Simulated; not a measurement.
**Pt: geometry relaxation (part 1 of 2)**

The run: geometry relaxation of Pt (Fm-3m, 1 atom in the cell). Method and program: DFT, r2SCAN, PAW with the program's default frozen-core files, scalar-relativistic, no spin polarisation.

The structure derives from an entry of the Crystallography Open Database. It belongs to a series of runs on one base structure; here: relaxed, PAW files. Figures and captions count atoms from 1; the log counts them from 0 in places.

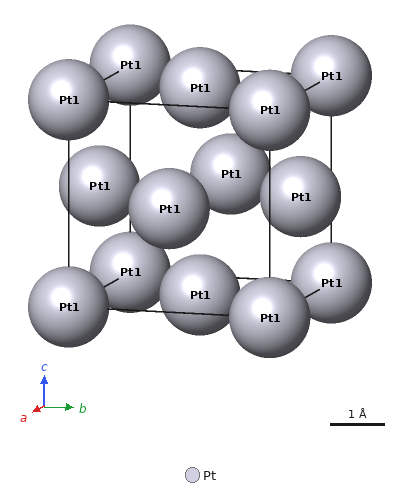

Fig. 1: The structure as given in the input (spheres-only view of the cell 4 times as large as that of the calculation, set on its symmetry axes, seen slightly off an axis; atoms are numbered from 1 in the order of the input).

Input file:
```yaml
crystal:
  lattice:
    - [0.0, 1.96155, 1.96155]
    - [1.96155, 0.0, 1.96155]
    - [1.96155, 1.96155, 0.0]
  atoms:
    - { symbol: Pt, position: [0.0, 0.0, 0.0] }
kpoints:
  mp_grid: { grid: [22, 22, 22] }
scf:
  occupations: { method: fermi_dirac, width: 0.05 }
hamiltonian:
  xc: r2scan
  pseudopotentials: { kind: paw }
output:
  forces: true
  stress: true
  write_density: true
  write_potential: true
  elf: true
  volumetric_format: npy
relax:
  f_tol: 0.003
  max_steps: 80
  cell: {}
```

Command:
```bash
dft run input.yaml --threads 1 --pin off --max-ram 3072MiB --backend cpu --events-out ev --progress --plain --runs-dir out
```

Output:
```
Engine: dft, x86_64-unknown-linux-gnu
Pseudopotentials: kind: paw
Pseudopotential: Pt, paw, valence charge 18, recommended cutoff 500 eV (meta_gga), Pt.paw
Functional definition: r2SCAN
  parameter k0 = 0.174
  parameter k1 = 0.065
  parameter a1 = 4.9479
  exchange = r2scan_x(k0 = k0, k1 = k1, a1 = a1)
  correlation = r2scan_c
Crystal: 1 atoms, lattice volume = 15.095 Å³
Basis set: ecut = 500 eV, 387 PW (Γ), exchange–correlation on 96×96×96 points (64 copies of the dense FFT grid, shifted against one another)
Bands: 13, of which v1, the nominal top of the filled ones, is band 9 counted from 1 (8 counted from 0)
Symmetry: 48 space group operations
Space group: Fm-3m (ITA 225), of the structure as read, at distance tolerance 2.5e-5 Å
k-points: 328 of 10648
Non-local potential: Pt, projectors of the file, l = 0: 3, l = 1: 2, l = 2: 2, l = 3: 1
PAW form: soft (Blöchl's): semilocal exchange-correlation on the pseudo side does not see the compensation charge
PAW frozen core: Pt, regenerated for the run's functional (the file was generated under x = pbe(κ = 0.804, μ = 0.2195149727645171), c = pbe(β = 0.06672455060314922))
PAW one-centre angular grid: Pt, 590 points (default); XC on 160 Gauss nodes
Initial density: superposition of atomic densities (neutral atoms: chi_scale 0, normalization atom), corrected by the library's trained network
Initial wavefunctions: pseudopotential atomic-orbital guess
Functional: x = r2scan, c = r2scan; τ floored in thin density (d = 2e-4 eV/Å³)
SCF iter   1: F=—  HF=-12536.788754 eV  |F-HF|=—  |Δ(HF+E_count)|=         —  Δρ=1.38e-2  dr2=2.15e-2  dr2_τ=1.17e-2  ethr=1.77e-3  ⟨swp⟩=5.4  Hψ=23424  notcnv=0
preconditioner: auto → none  [metal: Δε(μ)=0.002 eV  Ē_g=14.958 eV  σ=0.050 eV  W_gap=0.01  n_scr=8 (ndim 8)  ℏωp=30.2 eV  f_vac=0.000  D(μ)=1.79/eV (n_scr^D=26)  sad-step TF]
SCF iter   2: F=—  HF=-12536.793421 eV  |F-HF|=—  |Δ(HF+E_count)|=   4.67e-3  Δρ=6.67e-3  dr2=4.24e-3  dr2_τ=6.39e-4  ethr=1.20e-4  ⟨swp⟩=2.1  Hψ=8210  notcnv=0
SCF iter   3: F=—  HF=-12536.793783 eV  |F-HF|=—  |Δ(HF+E_count)|=   3.62e-4  Δρ=1.15e-3  dr2=1.18e-4  dr2_τ=8.13e-6  ethr=2.36e-5  ⟨swp⟩=2.0  Hψ=6850  notcnv=0
SCF iter   4: F=—  HF=-12536.793834 eV  |F-HF|=—  |Δ(HF+E_count)|=   5.05e-5  Δρ=2.05e-4  dr2=5.05e-6  dr2_τ=5.99e-7  ethr=6.56e-7  ⟨swp⟩=2.0  Hψ=5846  notcnv=0
SCF iter   5: F=—  HF=-12536.793836 eV  |F-HF|=—  |Δ(HF+E_count)|=   1.95e-6  Δρ=3.65e-5  dr2=9.21e-8  dr2_τ=1.30e-8  ethr=2.81e-8  ⟨swp⟩=2.8  Hψ=7264  notcnv=0
SCF iter   6: F=-12536.793836 eV  HF=-12536.793836 eV  |F-HF|=1.21e-8  |Δ(HF+E_count)|=   9.23e-8  Δρ=1.79e-5  dr2=2.37e-8  dr2_τ=2.13e-9  ethr=5.11e-10  ⟨swp⟩=5.7  Hψ=22921  notcnv=0
SCF 1 converged in 6 iterations: F = -12536.793836 eV  dr2 = 2.37e-8
  greatest PAW one-centre occupation: 1.000 electrons in one spin orbital (limit 2), on the Pt atom at site 0 (counted from 0), in its partial waves of l = 0
relax step   1: F+E_penalty+E_count = -12536.79383588 eV  Δ(F+E_penalty+E_count) = +0.000e0 eV  max|allowed force component| = 0.000e0 eV/Å  Δτ_max = 0.0000 Å  P = +3.685 GPa  Ω = 15.095 Å³  (6 SCF iters, dr2 threshold 1.00e-7 eV, accepted)
Crystal: 1 atoms, lattice volume = 15.650 Å³
Basis set: ecut = 500 eV, 411 PW (Γ), exchange–correlation on 96×96×96 points (64 copies of the dense FFT grid, shifted against one another)
Initial density: handed on by an earlier stage of this run
Initial wavefunctions: those handed on with the density
iter 1 solved again at ethr=1.66e-5 eV; its pass at ethr=3.10e-3 eV (dr2=3.00e-3 eV) is discarded
SCF iter   1: F=—  HF=-12536.741707 eV  |F-HF|=—  |Δ(HF+E_count)|=         —  Δρ=4.77e-3  dr2=3.51e-3  dr2_τ=4.77e-2  ethr=1.66e-5  ⟨swp⟩=1.0  Hψ=29293  notcnv=0
preconditioner: auto → none  [metal: Δε(μ)=0.012 eV  Ē_g=14.471 eV  σ=0.050 eV  W_gap=0.06  n_scr=8 (ndim 8)  ℏωp=29.7 eV  f_vac=0.000  D(μ)=1.87/eV (n_scr^D=26)]
SCF iter   2: F=—  HF=-12536.789861 eV  |F-HF|=—  |Δ(HF+E_count)|=   4.82e-2  Δρ=4.00e-3  dr2=2.24e-3  dr2_τ=5.37e-4  ethr=1.66e-5  ⟨swp⟩=2.0  Hψ=7898  notcnv=0
SCF iter   3: F=—  HF=-12536.789189 eV  |F-HF|=—  |Δ(HF+E_count)|=   6.73e-4  Δρ=1.58e-3  dr2=2.85e-4  dr2_τ=3.93e-5  ethr=1.25e-5  ⟨swp⟩=2.0  Hψ=6143  notcnv=0
SCF iter   4: F=—  HF=-12536.789153 eV  |F-HF|=—  |Δ(HF+E_count)|=   3.53e-5  Δρ=7.47e-4  dr2=9.08e-5  dr2_τ=6.63e-6  ethr=1.58e-6  ⟨swp⟩=2.0  Hψ=6706  notcnv=0
SCF iter   5: F=—  HF=-12536.789137 eV  |F-HF|=—  |Δ(HF+E_count)|=   1.64e-5  Δρ=3.86e-4  dr2=2.41e-5  dr2_τ=8.56e-7  ethr=5.05e-7  ⟨swp⟩=1.1  Hψ=4456  notcnv=0
SCF iter   6: F=—  HF=-12536.789131 eV  |F-HF|=—  |Δ(HF+E_count)|=   5.48e-6  Δρ=1.64e-4  dr2=4.36e-6  dr2_τ=2.09e-7  ethr=1.34e-7  ⟨swp⟩=2.0  Hψ=5717  notcnv=0
SCF iter   7: F=—  HF=-12536.789130 eV  |F-HF|=—  |Δ(HF+E_count)|=   1.00e-6  Δρ=7.58e-5  dr2=9.16e-7  dr2_τ=5.49e-8  ethr=2.42e-8  ⟨swp⟩=1.5  Hψ=5052  notcnv=0
SCF iter   8: F=-12536.789130 eV  HF=-12536.789130 eV  |F-HF|=4.80e-8  |Δ(HF+E_count)|=   2.54e-7  Δρ=2.06e-5  dr2=6.77e-8  dr2_τ=4.11e-9  ethr=5.56e-10  ⟨swp⟩=5.6  Hψ=24147  notcnv=0
SCF 2 converged in 8 iterations: F = -12536.789130 eV  dr2 = 6.77e-8
relax step   2: F+E_penalty+E_count = -12536.78913015 eV  Δ(F+E_penalty+E_count) = +4.706e-3 eV  max|allowed force component| = 0.000e0 eV/Å  Δτ_max = 0.0000 Å  P = -5.885 GPa  Ω = 15.650 Å³  energy of the carried Pulay correction = -2.465e-4 eV  (8 SCF iters, dr2 threshold 1.00e-7 eV, rejected (line search))
Crystal: 1 atoms, lattice volume = 15.304 Å³
iter 1 solved again at ethr=5.82e-6 eV; its pass at ethr=3.10e-3 eV (dr2=1.05e-3 eV) is discarded
SCF iter   1: F=—  HF=-12536.778884 eV  |F-HF|=—  |Δ(HF+E_count)|=         —  Δρ=2.53e-3  dr2=9.25e-4  dr2_τ=1.80e-2  ethr=5.82e-6  ⟨swp⟩=1.2  Hψ=29115  notcnv=0
preconditioner: auto → none  [metal: Δε(μ)=0.002 eV  Ē_g=14.776 eV  σ=0.050 eV  W_gap=0.01  n_scr=8 (ndim 8)  ℏωp=30.0 eV  f_vac=0.000  D(μ)=1.79/eV (n_scr^D=26)]
SCF iter   2: F=—  HF=-12536.796130 eV  |F-HF|=—  |Δ(HF+E_count)|=   1.72e-2  Δρ=1.88e-3  dr2=4.62e-4  dr2_τ=1.18e-4  ethr=5.14e-6  ⟨swp⟩=2.0  Hψ=7815  notcnv=0
SCF iter   3: F=—  HF=-12536.795993 eV  |F-HF|=—  |Δ(HF+E_count)|=   1.36e-4  Δρ=7.32e-4  dr2=5.10e-5  dr2_τ=7.86e-6  ethr=2.57e-6  ⟨swp⟩=2.5  Hψ=6164  notcnv=0
SCF iter   4: F=—  HF=-12536.795993 eV  |F-HF|=—  |Δ(HF+E_count)|=   4.95e-7  Δρ=3.21e-4  dr2=1.62e-5  dr2_τ=1.05e-6  ethr=2.83e-7  ⟨swp⟩=2.0  Hψ=6785  notcnv=0
SCF iter   5: F=—  HF=-12536.795987 eV  |F-HF|=—  |Δ(HF+E_count)|=   5.67e-6  Δρ=1.40e-4  dr2=3.12e-6  dr2_τ=1.02e-7  ethr=9.01e-8  ⟨swp⟩=2.0  Hψ=5834  notcnv=0
SCF iter   6: F=—  HF=-12536.795987 eV  |F-HF|=—  |Δ(HF+E_count)|=   2.45e-7  Δρ=5.38e-5  dr2=4.56e-7  dr2_τ=2.03e-8  ethr=1.73e-8  ⟨swp⟩=2.1  Hψ=5914  notcnv=0
SCF iter   7: F=—  HF=-12536.795989 eV  |F-HF|=—  |Δ(HF+E_count)|=   1.65e-6  Δρ=2.23e-5  dr2=7.81e-8  dr2_τ=4.26e-9  ethr=2.54e-9  ⟨swp⟩=2.0  Hψ=5798  notcnv=0
SCF iter   8: F=—  HF=-12536.795989 eV  |F-HF|=—  |Δ(HF+E_count)|=   2.07e-8  Δρ=6.41e-6  dr2=6.44e-9  dr2_τ=3.68e-10  ethr=4.34e-10  ⟨swp⟩=2.4  Hψ=6023  notcnv=0
SCF iter   9: F=—  HF=-12536.795989 eV  |F-HF|=—  |Δ(HF+E_count)|=   1.78e-9  Δρ=1.13e-6  dr2=1.98e-10  dr2_τ=1.15e-11  ethr=3.58e-11  ⟨swp⟩=2.3  Hψ=5898  notcnv=0
SCF iter  10: F=-12536.795989 eV  HF=-12536.795989 eV  |F-HF|=5.46e-12  |Δ(HF+E_count)|=  6.18e-11  Δρ=2.52e-8  dr2=1.86e-14  dr2_τ=9.61e-14  ethr=1.00e-12  ⟨swp⟩=4.0  Hψ=19624  notcnv=0
SCF 3 converged in 10 iterations: F = -12536.795989 eV  dr2 = 1.86e-14
relax step   3: F+E_penalty+E_count = -12536.79598882 eV  Δ(F+E_penalty+E_count) = -2.153e-3 eV  max|allowed force component| = 0.000e0 eV/Å  Δτ_max = 0.0000 Å  P = -0.184 GPa  Ω = 15.304 Å³  energy of the carried Pulay correction = -9.389e-5 eV  (10 SCF iters, accepted)
Crystal: 1 atoms, lattice volume = 15.294 Å³
iter 1 solved again at ethr=4.25e-9 eV; its pass at ethr=3.10e-3 eV (dr2=7.65e-7 eV) is discarded
SCF iter   1: F=—  HF=-12536.795984 eV  |F-HF|=—  |Δ(HF+E_count)|=         —  Δρ=7.84e-5  dr2=8.97e-7  dr2_τ=1.58e-5  ethr=4.25e-9  ⟨swp⟩=2.0  Hψ=27958  notcnv=0
preconditioner: auto → none  [metal: Δε(μ)=0.006 eV  Ē_g=14.767 eV  σ=0.050 eV  W_gap=0.03  n_scr=8 (ndim 8)  ℏωp=30.0 eV  f_vac=0.000  D(μ)=1.79/eV (n_scr^D=26)]
SCF iter   2: F=—  HF=-12536.795999 eV  |F-HF|=—  |Δ(HF+E_count)|=   1.55e-5  Δρ=6.15e-5  dr2=5.01e-7  dr2_τ=1.25e-7  ethr=4.25e-9  ⟨swp⟩=2.0  Hψ=6635  notcnv=0
SCF iter   3: F=-12536.795999 eV  HF=-12536.795999 eV  |F-HF|=3.41e-8  |Δ(HF+E_count)|=   1.51e-7  Δρ=2.42e-5  dr2=5.98e-8  dr2_τ=8.81e-9  ethr=4.71e-10  ⟨swp⟩=5.2  Hψ=23698  notcnv=0
SCF 4 converged in 3 iterations: F = -12536.795999 eV  dr2 = 5.98e-8
relax step   4: F+E_penalty+E_count = -12536.79599925 eV  Δ(F+E_penalty+E_count) = -1.043e-5 eV  max|allowed force component| = 0.000e0 eV/Å  Δτ_max = 0.0000 Å  P = -0.005 GPa  Ω = 15.294 Å³  energy of the carried Pulay correction = -8.940e-5 eV  (3 SCF iters, dr2 threshold 8.47e-8 eV, accepted)
Initial wavefunctions: pseudopotential atomic-orbital guess (no wavefunctions were taken with the density)
iter 1 solved again at ethr=3.58e-9 eV; its pass at ethr=3.10e-3 eV (dr2=6.44e-7 eV) is discarded
SCF iter   1: F=—  HF=-12536.796092 eV  |F-HF|=—  |Δ(HF+E_count)|=         —  Δρ=4.53e-5  dr2=7.37e-8  dr2_τ=3.44e-7  ethr=3.58e-9  ⟨swp⟩=3.2  Hψ=36424  notcnv=0
preconditioner: auto → none  [metal: Δε(μ)=0.006 eV  Ē_g=14.766 eV  σ=0.050 eV  W_gap=0.03  n_scr=8 (ndim 8)  ℏωp=30.0 eV  f_vac=0.000  D(μ)=1.79/eV (n_scr^D=26)]
SCF iter   2: F=—  HF=-12536.796092 eV  |F-HF|=—  |Δ(HF+E_count)|=   2.40e-8  Δρ=1.98e-5  dr2=7.85e-9  dr2_τ=1.43e-8  ethr=4.10e-10  ⟨swp⟩=2.2  Hψ=6011  notcnv=0
SCF iter   3: F=—  HF=-12536.796092 eV  |F-HF|=—  |Δ(HF+E_count)|=   9.99e-9  Δρ=9.39e-6  dr2=1.68e-9  dr2_τ=2.52e-9  ethr=4.36e-11  ⟨swp⟩=2.1  Hψ=6982  notcnv=0
SCF iter   4: F=—  HF=-12536.796092 eV  |F-HF|=—  |Δ(HF+E_count)|=   3.05e-9  Δρ=4.81e-7  dr2=2.10e-11  dr2_τ=2.62e-12  ethr=9.35e-12  ⟨swp⟩=2.8  Hψ=7689  notcnv=0
SCF iter   5: F=-12536.796092 eV  HF=-12536.796092 eV  |F-HF|=5.46e-12  |Δ(HF+E_count)|=  1.09e-11  Δρ=7.70e-8  dr2=8.05e-13  dr2_τ=2.63e-13  ethr=1.00e-12  ⟨swp⟩=5.0  Hψ=16333  notcnv=0
SCF 5 converged in 5 iterations: F = -12536.796092 eV  dr2 = 8.05e-13
relax step   5: F+E_penalty+E_count = -12536.79609197 eV  Δ(F+E_penalty+E_count) = -9.272e-5 eV  max|allowed force component| = 0.000e0 eV/Å  Δτ_max = 0.0000 Å  P = +0.000 GPa  Ω = 15.294 Å³  stress off target by 1.76e-4 GPa  SCF on the basis re-selected at this cell (its energy is not comparable with the rows above)  (5 SCF iters)
```

Run time: the run behind this took 30 s of wall time on one thread of Intel Xeon Platinum 8488C (Sapphire Rapids), with a peak memory of 0.5 GiB. The host was shared, and the program was a development build.
